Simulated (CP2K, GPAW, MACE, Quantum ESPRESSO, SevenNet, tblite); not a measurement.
# Which site? A vacancy of O in glassy 77P2O5-23MgO (mol %) (76 atoms), by several methods

Aim: compare the energies of a vacancy of O at unlike sites of glassy 77P2O5-23MgO (mol %) (76 atoms), with plane waves as the reference.

The results are calculated values.

## 1. The cell

The cell holds 76 atoms (20 P, 3 Mg and 53 O), with edges of 10.09, 10.09 and 10.09 Å. Recipe: 76 atoms (20 P, 3 Mg, 53 O) placed at random at 2.41 g/cm³, melted at 4000 K for 10 ps at fixed volume with the Morse and Coulomb pair potential with partial charges (Pedone, Malavasi, Menziani, Cormack and Segre, J. Phys. Chem. B 110, 11780 (2006)). Quenched from 4000 K to 300 K at 20 K/ps and fixed volume, held 10 ps at zero pressure. Then the atoms were relaxed with SevenNet 0 in the fixed cell.

## 2. The reference input

Quantum ESPRESSO 7.5: Kohn-Sham DFT, PBE, SSSP efficiency 1.3.0 pseudopotentials, plane waves. Its input, pw.in, for the unchanged cell:

```
&control
  calculation = 'scf'
  pseudo_dir = './pseudo'
  outdir = './tmp'
  disk_io = 'none'
  tprnfor = .true.
  tstress = .true.
/
&system
  ibrav = 0
  nat = 76
  ntyp = 3
  ecutwfc = 60
  ecutrho = 480
  nosym = .true.
  occupations = 'smearing'
  smearing = 'fd'
  degauss = 0.003675
/
&electrons
  conv_thr = 3.8e-07
  electron_maxstep = 100
  mixing_beta = 0.4
  mixing_mode = 'plain'
  diagonalization = 'david'
/
ATOMIC_SPECIES
P 30.974 P.upf
Mg 24.305 Mg.upf
O 15.999 O.upf
CELL_PARAMETERS angstrom
10.09236 0.00000 0.00000
0.00000 10.09236 0.00000
0.00000 0.00000 10.09236
ATOMIC_POSITIONS crystal
P 0.60610 0.58118 0.48852
P 0.94676 0.81734 0.04742
P 0.35824 0.83124 0.74634
P 0.42987 0.53600 0.09956
[... 70 atom lines left out ...]
O 0.22552 0.09952 0.36944
O 0.39294 0.13337 0.56747
K_POINTS gamma
```

```console
$ OMP_NUM_THREADS=1 mpirun -np 2 pw.x -in pw.in > output.txt
```

Wall time 3.2 min (2 MPI ranks of Arm Neoverse V2, shared host); peak memory 3 GiB.

It converged with an r.m.s. force component of 0.14 eV/Å and a pressure of 1.4 GPa.

## 3. Levels of theory

The levels share the cells and solve them as single points, though not every level runs every cell. CPU time is summed over a level's finished runs, on a host shared with the other runs, so it is rough; the force column is the median over cells of the r.m.s. difference of force components from the reference.

| level | basis or training data | k-points | runs finished | CPU time | peak memory (GiB) | force difference (meV/Å) |
| --- | --- | --- | --- | --- | --- | --- |
| QE, PBE | plane waves, SSSP efficiency, 60/480 Ry | Γ | 4 of 4 | 26 min | 3.0 | reference |
| GPAW dzp, PBE | dzp orbitals, PAW, h 0.18 Å | Γ | 3 of 3 | - | - | 557 |
| CP2K double zeta, LDA | DZVP-MOLOPT-SR, GTH-PADE potentials, 1200 Ry | Γ | 3 of 3 | - | - | 388 |
| tblite GFN1-xTB | tight binding with its own dispersion term | Γ | 3 of 3 | - | - | 569 |
| MACE MPA-0 medium | trained on PBE(+U) plane-wave data | - | 4 of 4 | - | - | 149 |
| SevenNet 0 | trained on PBE(+U) plane-wave data | - | 4 of 4 | - | - | 149 |

The reference's own r.m.s. force component runs from 144 to 194 meV/Å over these cells. SevenNet 0 relaxed the atoms, so in the cells that it relaxed its own forces are small, and its entry isn't an independent test there.

## 4. The sites

Each changed cell was relaxed with SevenNet 0 before the single points. Neighbours are the site's nearest atoms before the change.

| site | nearest atoms | their mean distance (Å) | atoms within 6 Å | largest move on relaxing (Å) | longest force left in the reference (eV/Å) |
| --- | --- | --- | --- | --- | --- |
| O58 | P2 | 1.60 | 65 | 1.72 | 0.92 |
| O56 | P | 1.46 | 66 | 0.44 | 0.63 |
| O61 | MgP | 1.77 | 63 | 1.35 | 0.55 |

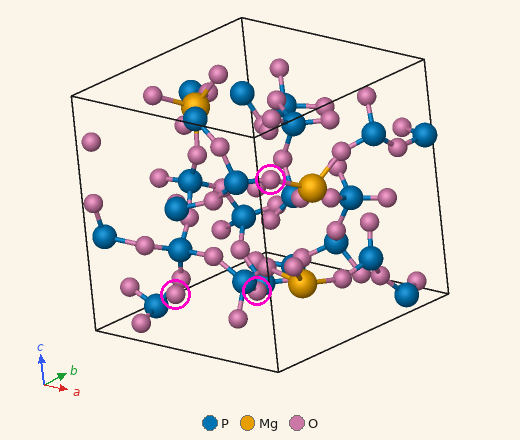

The unchanged cell with the tried sites ringed (phosphorus blue, magnesium orange, oxygen pink). Bonds to atoms that aren't drawn are left out. Some periodic images of atoms are drawn too.

## 5. Site energies

All changed cells hold the same atoms, so within one level their energies compare with no chemical potential. Energies in eV, less that of O58, the reference's cheapest site; the last column is the largest deviation from the reference once each row's mean is taken off.

| level | O58 | O56 | O61 | cheapest | largest deviation |
| --- | --- | --- | --- | --- | --- |
| QE, PBE | 0.00 | 0.65 | 1.08 | O58 | - |
| GPAW dzp, PBE | 0.00 | 1.35 | 1.74 | O58 | 0.45 |
| CP2K double zeta, LDA | 0.00 | 0.96 | 0.90 | O58 | 0.26 |
| tblite GFN1-xTB | 0.00 | -0.12 | 0.54 | O56 | 0.43 |
| MACE MPA-0 medium | 0.00 | 0.39 | 0.67 | O58 | 0.22 |
| SevenNet 0 | 0.00 | 0.71 | 1.04 | O58 | 0.05 |

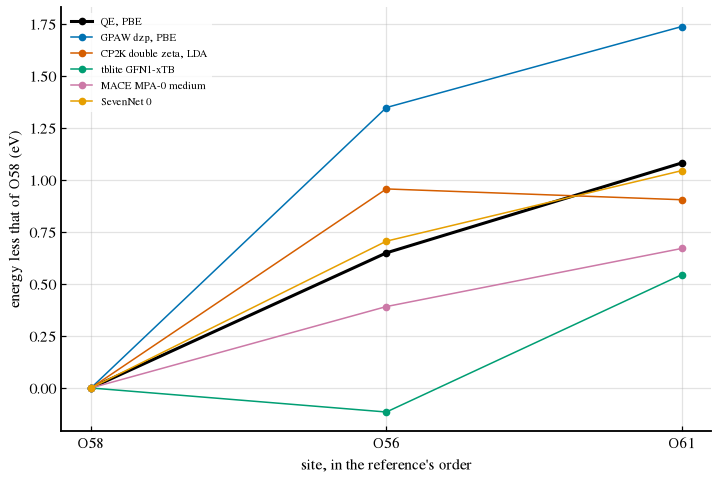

Site energies by level.

## 6. Outcome

In the reference the cheapest site is O58 (P2) and the dearest O61 (MgP), 1.1 eV higher. 4 of the 5 other levels pick the same cheapest site; tblite GFN1-xTB picks O56. SevenNet 0 follows the reference most closely (0.05 eV at worst) and GPAW dzp, PBE least (0.45 eV).

The other programs at PBE deviate by 0.45 eV at most, the learned potentials by 0.05 to 0.22 eV. The reference's gap of 2.74 eV in the unchanged cell becomes 2.56 eV (O58), 2.80 eV (O56) and 2.88 eV (O61).

**Limits.** The geometries are those of SevenNet 0; forces of up to 0.92 eV/Å remain in the reference, so relaxing in DFT would lower the energies, by amounts that can differ from site to site and can change the order. For SevenNet 0 alone these are relaxed energies. Defects interact with their periodic images. Atoms moved by over 1 Å in some relaxations, so part of the differences can come from the host's rearranging. The reference has no spin polarisation, so cut bonds at a vacancy can't carry moments. Only 3 of the 53 O sites are compared. Learned potentials don't solve for electrons, so the charge or spin state of a defect can't be set in them. The quench rate of 20 K/ps is many orders above laboratory rates, so the cell is likely richer in defects and strain than a real sample. The reference samples only Γ, in a cell whose shortest periodic width is 10 Å. The reference isn't exact: its cutoffs and mesh weren't converged further here, and in our tests on small cells the SSSP efficiency potentials stood apart from two norm-conserving sets for C–F bonds most, for P–O and Y–O bonds less. Where levels are smeared, the DFT runs use Fermi–Dirac occupations at 580 K (0.05 eV), and energies are free energies.

[Logs are printed without paths, hosts, clocks, repeated set-up lines and the standing remarks that a program may print on its own settings, such as how far it seeks lower states.]

[Hosts, paths, dates, database ids (printed as entryN), source tags and the programs' standing remarks are cut or masked in the printed files.]
